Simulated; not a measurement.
# Run report: Zr₅O₉ (charge +2), single-point calculation

System: Zr₅O₉ (defect cell, 14 atoms in the cell, total charge +2).
Method: DFT PBEsol, scalar-relativistic, plane waves, PAW, PAW set soft_1, no spin polarisation.

The structure derives from an entry of the Crystallography Open Database. Figures and captions count atoms from 1; the log counts them from 0 in places.

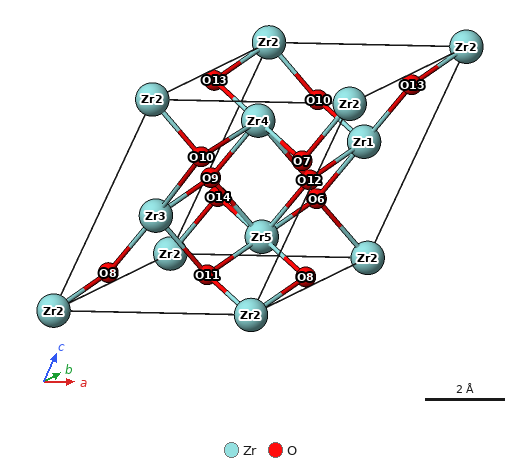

*The structure (ball-and-stick view of the cell of the calculation, seen at an oblique angle; atoms are numbered from 1 in the order of the input).*

Results in brief:

- outcome: converged
- electrons treated: 112
- free energy: −25740.6322 eV
- Fermi energy: 12.348 eV
- gap on the k-point mesh: 1.30 eV
- pressure: 11.56 GPa
- largest force (length of the vector): 8.004 eV/Å
- hardware: 4 threads of Arm Neoverse N1, 98 GiB of memory available, shared host
- wall time: 28 s (CPU time 1.8 min)
- peak memory: 0.68 GiB

Warnings of the run: the PAW datasets were made with another functional.

The input:
```yaml
crystal:
  lattice:
    - [0.0, 0.0, 5.0643543103]
    - [-5.0643543103, -2.5321771552, 2.5321771552]
    - [2.5321771552, -5.0643543103, 2.5321771552]
  atoms:
    - { symbol: Zr, position: [0.8, 0.8, 0.6] }
    - { symbol: Zr, position: [0.0, 0.0, 1.0] }
    - { symbol: Zr, position: [0.2, 0.2, 0.4] }
    - { symbol: Zr, position: [0.4, 0.4, 0.8] }
    - { symbol: Zr, position: [0.6, 0.6, 0.2] }
    - { symbol: O, position: [0.65, 0.9, 0.3] }
    - { symbol: O, position: [0.85, 0.1, 0.7] }
    - { symbol: O, position: [0.05, 0.3, 0.1] }
    - { symbol: O, position: [0.25, 0.5, 0.5] }
    - { symbol: O, position: [0.3918475123, -0.0278983415, 0.7442033169] }
    - { symbol: O, position: [0.55, 0.3, 0.1] }
    - { symbol: O, position: [0.75, 0.5, 0.5] }
    - { symbol: O, position: [0.95, 0.7, 0.9] }
    - { symbol: O, position: [0.15, 0.9, 0.3] }
total_charge: 2
basis:
  ecutwfc: 420
kpoints:
  mp_grid: { grid: [4, 4, 4] }
hamiltonian:
  xc: pbesol
  pseudopotentials: { kind: paw, paw: { folder: soft_1 } }
scf:
  occupations: { method: gaussian, width: 0.05 }
output:
  forces: true
  stress: true
  eigenvalues: true
  write_density: true
  write_potential: true
  elf: true
  volumetric_format: npy
```

Launch command:
```bash
dft run input.yaml --threads 4 --pin off --max-ram 8192MiB --backend cpu --events-out ev --progress --plain --runs-dir out
```

What the program printed:
```
Warning: [file] the record states the generating functional pbe (its physics header spells it `PBE`), which answers neither for hamiltonian.xc's functional nor for the pbesol family's — results may be inconsistent (PPs are generated against a specific XC)
Warning: [file] the record states the generating functional pbe (its physics header spells it `PBE`), which answers neither for hamiltonian.xc's functional nor for the pbesol family's — results may be inconsistent (PPs are generated against a specific XC)
Engine: dft, aarch64-unknown-linux-gnu
Pseudopotentials: kind: paw
Pseudopotential: Zr, paw, valence charge 12, recommended cutoff 420 eV (normal), [file]
Pseudopotential: O, paw, valence charge 6, recommended cutoff 420 eV (normal), [file]
Functional definition: PBEsol
  exchange = pbesol_x
  correlation = pbesol_c
Crystal: 14 atoms, lattice volume = 162.361 Å³
Basis set: ecut = 420 eV, 3165 PW (Γ), exchange–correlation on 72×90×90 points (8 copies of the dense FFT grid, shifted against one another)
Bands: 70, of which v1, the nominal top of the filled ones, is band 56 counted from 1 (55 counted from 0)
Symmetry: 1 space group operations
Space group: P1 (ITA 1), of the structure as read, at distance tolerance 5.5e-5 Å
k-points: 36 of 64 (time reversal used)
Non-local potential: Zr, projectors of the file, l = 0: 3, l = 1: 2, l = 2: 2, l = 3: 1
Non-local potential: O, projectors of the file, l = 0: 2, l = 1: 2, l = 2: 1
PAW form: soft (Blöchl's): semilocal exchange-correlation on the pseudo side does not see the compensation charge
PAW frozen core: Zr, regenerated for the run's functional, and the local potential with it (the file was generated under x = pbe(κ = 0.804, μ = 0.2195149727645171), c = pbe(β = 0.06672455060314922))
PAW frozen core: O, regenerated for the run's functional, and the local potential with it (the file was generated under x = pbe(κ = 0.804, μ = 0.2195149727645171), c = pbe(β = 0.06672455060314922))
PAW one-centre angular grid: Zr, 590 points (default); XC on 64 Gauss nodes
PAW one-centre angular grid: O, 110 points (default); XC on 64 Gauss nodes
Initial density: superposition of atomic densities (chi_scale 0.1, normalization cell, long waves kept (reshape's long-wave potential 0.05 eV rms))
Initial wavefunctions: pseudopotential atomic-orbital guess
Functional: x = pbesol(κ = 0.804, μ = 0.12345679012345678), c = pbesol(β = 0.046)
SCF iter   1: F=—  HF=-25743.422174 eV  |F-HF|=—  |Δ(HF+E_count)|=         —  Δρ=7.51e-2  dr2=1.02e1  ethr=3.10e-3  ⟨swp⟩=5.0  Hψ=9481  notcnv=0  defer=21
preconditioner: auto → Resta (q_TF=auto, 2.565 Å⁻¹)  ε∞=4.0  [insulator: Δε(μ)=2.556 eV  Ē_g=16.872 eV  σ=0.050 eV  W_gap=1.00  n_scr=46 (ndim 8)  ℏωp=29.4 eV  f_vac=0.000  D(μ)=0.00/eV (n_scr^D=0)  ε∞_Penn≈4.0]
SCF iter   2: F=—  HF=-25741.257417 eV  |F-HF|=—  |Δ(HF+E_count)|=    2.16e0  Δρ=4.00e-2  dr2=2.34e0  ethr=3.10e-3  ⟨swp⟩=2.3  Hψ=4449  notcnv=0  defer=269
SCF iter   3: F=—  HF=-25740.753564 eV  |F-HF|=—  |Δ(HF+E_count)|=   5.04e-1  Δρ=1.79e-2  dr2=7.44e-1  ethr=2.09e-3  ⟨swp⟩=3.1  Hψ=3655  notcnv=0  defer=269
SCF iter   4: F=—  HF=-25740.620595 eV  |F-HF|=—  |Δ(HF+E_count)|=   1.33e-1  Δρ=4.61e-3  dr2=2.95e-2  ethr=6.64e-4  ⟨swp⟩=2.4  Hψ=3547  notcnv=0  defer=269
SCF iter   5: F=—  HF=-25740.632914 eV  |F-HF|=—  |Δ(HF+E_count)|=   1.23e-2  Δρ=2.76e-3  dr2=1.10e-2  ethr=2.63e-5  ⟨swp⟩=2.3  Hψ=4215  notcnv=0  defer=269
SCF iter   6: F=—  HF=-25740.631783 eV  |F-HF|=—  |Δ(HF+E_count)|=   1.13e-3  Δρ=7.19e-4  dr2=6.91e-4  ethr=9.81e-6  ⟨swp⟩=2.0  Hψ=3590  notcnv=0  defer=269
SCF iter   7: F=—  HF=-25740.632440 eV  |F-HF|=—  |Δ(HF+E_count)|=   6.57e-4  Δρ=1.64e-4  dr2=4.20e-5  ethr=6.17e-7  ⟨swp⟩=2.0  Hψ=3497  notcnv=0  defer=269
SCF iter   8: F=—  HF=-25740.632224 eV  |F-HF|=—  |Δ(HF+E_count)|=   2.15e-4  Δρ=9.85e-5  dr2=1.26e-5  ethr=3.75e-8  ⟨swp⟩=2.0  Hψ=4112  notcnv=0  defer=269
SCF iter   9: F=—  HF=-25740.632225 eV  |F-HF|=—  |Δ(HF+E_count)|=   6.05e-7  Δρ=3.58e-5  dr2=1.85e-6  ethr=1.13e-8  ⟨swp⟩=2.0  Hψ=3533  notcnv=0  defer=269
SCF iter  10: F=—  HF=-25740.632225 eV  |F-HF|=—  |Δ(HF+E_count)|=   4.85e-7  Δρ=9.69e-6  dr2=1.76e-7  ethr=1.66e-9  ⟨swp⟩=2.0  Hψ=3209  notcnv=0  defer=269
SCF iter  11: F=-25740.632226 eV  HF=-25740.632226 eV  |F-HF|=4.37e-8  |Δ(HF+E_count)|=   1.54e-7  Δρ=6.71e-6  dr2=6.39e-8  ethr=8.93e-11  ⟨swp⟩=18.0  Hψ=19258  notcnv=0
SCF 1 converged in 11 iterations: F = -25740.632226 eV  dr2 = 6.39e-8
  greatest PAW one-centre occupation: 0.996 electrons in one spin orbital (limit 2), on the Zr atom at site 0 (counted from 0), in its partial waves of l = 0
```

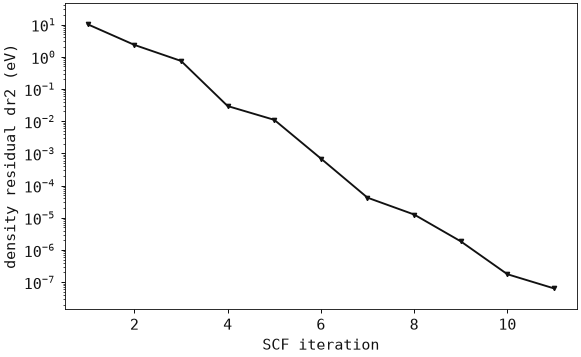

*Convergence of the self-consistent field: density residual dr2 against the SCF iteration.*

The residual falls at every step.

```
SCF converged after 11 iterations
Free energy (F): -25740.632226 eV
Harris-Foulkes:  -25740.632226 eV  (|F-HF|=4.37e-8)
Internal energy: -25740.632226 eV  (E = F + TS)
E sigma→0 (E₀):  -25740.632226 eV
Fermi energy:    12.348070 eV
--- Per-component energies (eV) ---
  E_band       = -391.719608
  E_kinetic    = 3066.612861
  E_local      = -5615.033890  (includes V_loc(G=0)·N_el)
  E_nonlocal   = 834.254543
  E_hartree    = 1946.121829
  E_xc         = -1393.351466
  E_vxc        = -1713.760593  (∫ρ·V_xc dr)
  E_paw        = -15953.100891  (= ΣΔE_a)
  E_vpaw       = -856.042708  (= ΣTr[D̂ρ^β])
  E_aug_tail   = 0.006916  (compensation charges beyond the density's cutoff)
  E_ewald      = -8627.288325
  E_core_change = 1.146196  (= ΣΔE_core)
  E_smearing   = -0.000000  (= −TS)
  E_closure    = 0.000000  (closes the sum)
  E_deformation_potential = 42.673623  (in the stress; not in F)
  Σ components = -25740.632226   (vs F -25740.632226, Δ=0.00e0)
--- Forces (eV/Å), atoms counted from 1 ---
  atom   1  Zr    -0.20804913     5.76727044     5.54590766
  atom   2  Zr    -0.47447243    -3.98068678    -3.53667647
  atom   3  Zr    -0.18329282     1.36919703    -0.96808321
  atom   4  Zr     1.28243088     1.30595206    -0.87182552
  atom   5  Zr     1.65580083    -2.78472132     2.18913071
  atom   6  O     -0.38246030    -0.34789466    -0.17368276
  atom   7  O     -0.89487995    -0.19880789    -0.06827141
  atom   8  O     -0.22277961     0.61691160     0.35852385
  atom   9  O      2.41396724     0.23624757     0.45788578
  atom  10  O     -1.88786119    -2.83665856    -2.63116872
  atom  11  O     -2.16143420     0.34461489     0.08604842
  atom  12  O      0.12159563    -1.28882574    -0.55370248
  atom  13  O      0.62549735     0.07227890     0.24377190
  atom  14  O      0.31594288     1.72512556    -0.07785020
  max |Σ_I F_I| component: 7.55e-6 eV/Å
--- Stress (GPa, compression-positive) ---
        6.690610       2.459119       0.040868
        2.459119      13.186740       6.265732
        0.040868       6.265732      14.789009
  P = ⅓ Tr σ = 11.5555 GPa (115.555 kbar)
--- Band table (eV; the first three rows and the last of 36) ---
  k-point 0: bands = ["-36.7203", "-36.1655", "-36.0237", "-35.7325", "-35.3947", "-14.9954", "-14.8631", "-14.8227", "-14.6524", "-14.4778", "-14.3965", "-14.3222", "-14.2317", "-14.2241", "-14.1066", "-13.9313", "-13.9007", "-13.8966", "-13.5868", "-13.5180", "-6.2022", "-4.9575", "-4.7935", "-4.7094", "-4.5300", "-4.4687", "-4.3953", "-4.1785", "-3.7845", "6.4811", "6.6309", "6.7069", "6.8444", "6.9950", "7.1842", "7.3353", "7.5323", "7.7404", "7.9124", "8.1724", "8.2176", "8.3945", "9.0072", "9.1636", "9.4997", "9.6565", "9.8860", "10.2008", "10.3477", "10.5138", "10.7869", "10.9384", "10.9753", "11.2292", "11.3112", "11.4725", "12.9989", "14.9736", "15.0739", "15.3571", "15.6705", "15.9062", "16.2306", "16.2734", "16.4469", "16.6889", "16.9719", "17.2537", "17.6641", "17.8863"]
  k-point 1: bands = ["-36.7201", "-36.1655", "-36.0236", "-35.7325", "-35.3951", "-14.9986", "-14.8705", "-14.8327", "-14.6436", "-14.4754", "-14.3845", "-14.3211", "-14.2468", "-14.1845", "-14.1011", "-13.9725", "-13.8987", "-13.8773", "-13.5870", "-13.5355", "-5.9746", "-5.0917", "-4.9079", "-4.7506", "-4.5553", "-4.4290", "-4.3573", "-4.1382", "-3.8724", "6.3194", "6.6706", "6.7305", "6.9053", "7.1039", "7.2163", "7.4039", "7.5511", "7.6938", "8.0248", "8.1782", "8.5544", "8.6644", "8.8707", "9.0693", "9.4678", "9.5241", "9.7730", "9.9116", "10.2743", "10.3531", "10.6256", "10.8924", "11.0355", "11.2717", "11.3472", "11.5289", "13.1286", "14.9926", "15.1560", "15.4877", "15.6865", "15.8363", "16.1259", "16.4058", "16.5181", "16.6984", "16.9668", "17.3303", "17.7237", "17.8812"]
  k-point 2: bands = ["-36.7199", "-36.1656", "-36.0235", "-35.7325", "-35.3955", "-15.0034", "-14.8924", "-14.8233", "-14.6448", "-14.4313", "-14.4038", "-14.3078", "-14.2382", "-14.1867", "-14.0670", "-14.0438", "-13.8965", "-13.8609", "-13.5860", "-13.5472", "-5.4646", "-5.4171", "-5.1606", "-4.7354", "-4.5611", "-4.4297", "-4.2859", "-4.1421", "-3.9373", "6.1225", "6.7128", "6.8067", "6.9347", "7.0650", "7.2253", "7.6417", "7.7513", "7.7770", "8.2641", "8.3404", "8.6429", "8.6936", "8.8434", "9.0817", "9.1905", "9.2037", "9.5562", "9.6527", "10.0801", "10.4213", "10.5788", "10.8603", "11.0729", "11.3439", "11.4770", "11.5165", "13.1936", "15.0094", "15.2780", "15.6150", "15.6866", "15.8275", "16.0618", "16.4400", "16.6070", "16.7021", "17.0580", "17.3037", "17.6314", "17.8410"]
  k-point 35: bands = ["-36.7197", "-36.1642", "-36.0243", "-35.7328", "-35.3958", "-15.0031", "-14.9000", "-14.8635", "-14.6143", "-14.4713", "-14.4150", "-14.2990", "-14.2391", "-14.1638", "-14.0978", "-13.9536", "-13.9238", "-13.8765", "-13.5895", "-13.5345", "-5.4052", "-5.2532", "-5.1323", "-4.8392", "-4.6546", "-4.3940", "-4.3610", "-4.2460", "-3.9171", "6.7618", "6.9270", "7.1518", "7.2448", "7.4146", "7.4748", "7.6264", "7.6291", "7.9397", "8.0810", "8.3717", "8.4613", "8.6586", "8.8997", "9.0299", "9.2427", "9.3176", "9.5795", "9.6020", "9.8637", "10.1675", "10.2385", "10.5268", "10.5772", "10.8200", "10.9315", "11.1524", "14.1652", "14.9871", "15.3915", "15.5952", "15.6978", "15.8777", "16.0327", "16.1705", "16.4518", "16.4865", "16.6432", "17.3383", "17.5548", "17.8174"]
```

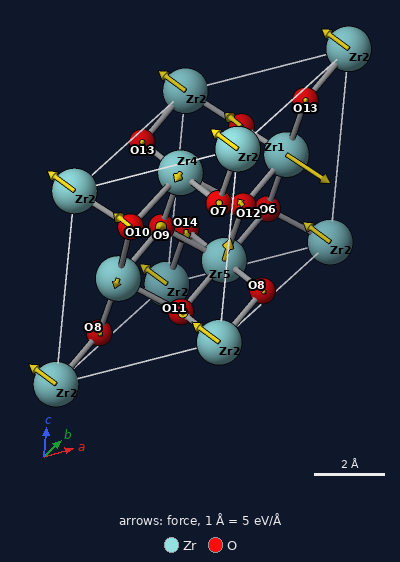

*Forces on the atoms as yellow arrows (ball-and-stick view of the cell of the calculation, seen at an oblique angle; atoms are numbered from 1 in the order of the input); the smallest are left out.*

The largest act on Zr1 (8.00 eV/Å); Zr2 (5.35 eV/Å); O10 (4.31 eV/Å); Zr5 (3.91 eV/Å), among others. The geometry is not a stationary point of this energy.

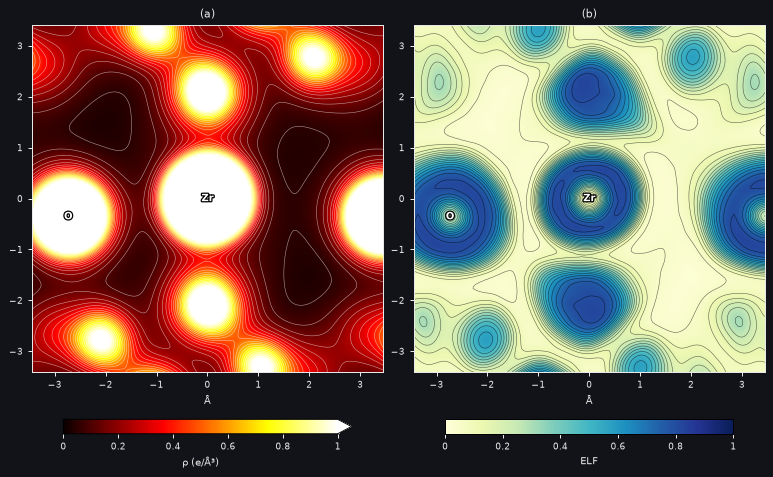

*(a) valence pseudo-density; (b) electron localisation function on the (100) plane of the calculation cell.*

Atoms in the plane: Zr and O. Away from the nuclei the density in this plane falls to 0.03 e/Å³ at its lowest. The strong features right at Zr lie inside the PAW spheres (semicore, d or f shells) and say nothing about bonding. Core electrons are frozen (PAW), so the fields are smoothed inside the atomic spheres.
